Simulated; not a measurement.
# Vibrational spectrum of crystalline RbBr

RbBr in the cubic space group Fm3̄m; a = 6.669 Å. Frequencies computed with LDA by linear response on a 4 × 4 × 4 mesh of wavevectors (a plane-wave cutoff of 420 eV and 8 × 8 × 8 k-points), at the computed lattice constants. The density of states beside it is slightly smoothed.

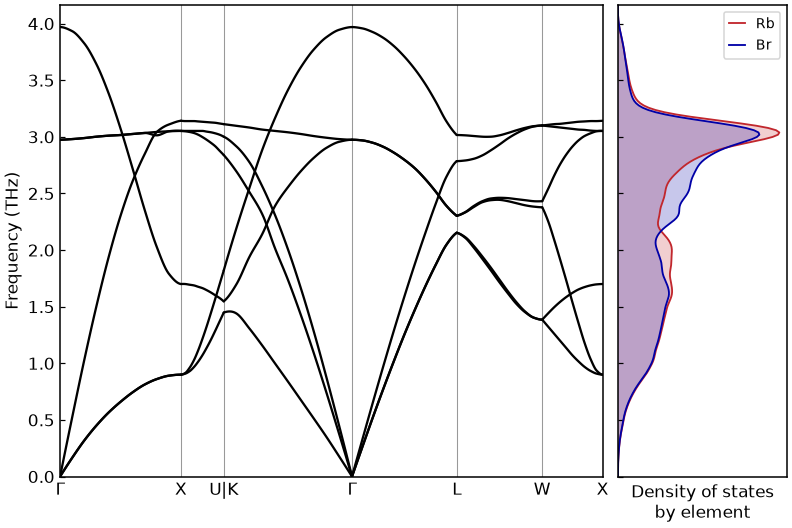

**What is the highest frequency on the path, in THz and in meV?** 3.97 THz, which is 16.4 meV.

**Which of the acoustic branches coincide along a line from Γ?** Along Γ–X, for example, the two lowest branches coincide: they are the transverse acoustic pair, which reaches 0.90 THz at X.

**How many atoms does the primitive cell hold, judging by the number of branches?** Two: there are 6 branches, three for each atom.

**What do the slopes of the acoustic branches at Γ tell?** The slopes of the acoustic branches next to Γ give speeds of sound towards X of 1.1 km/s for the two transverse waves and 3.5 km/s for the longitudinal one.

Close to Γ the long-range electric field of the longitudinal optical vibrations matters: towards X the highest mode starts at 3.97 THz, while without that field no zone-centre mode would lie above 2.97 THz.

Measured cost: 94 s on 4 threads of Arm Neoverse V1, shared host (DFPT phonons, LDA, RbBr, 2 atoms, k-mesh 8×8×8, cutoff 420 eV, q-mesh 4×4×4).
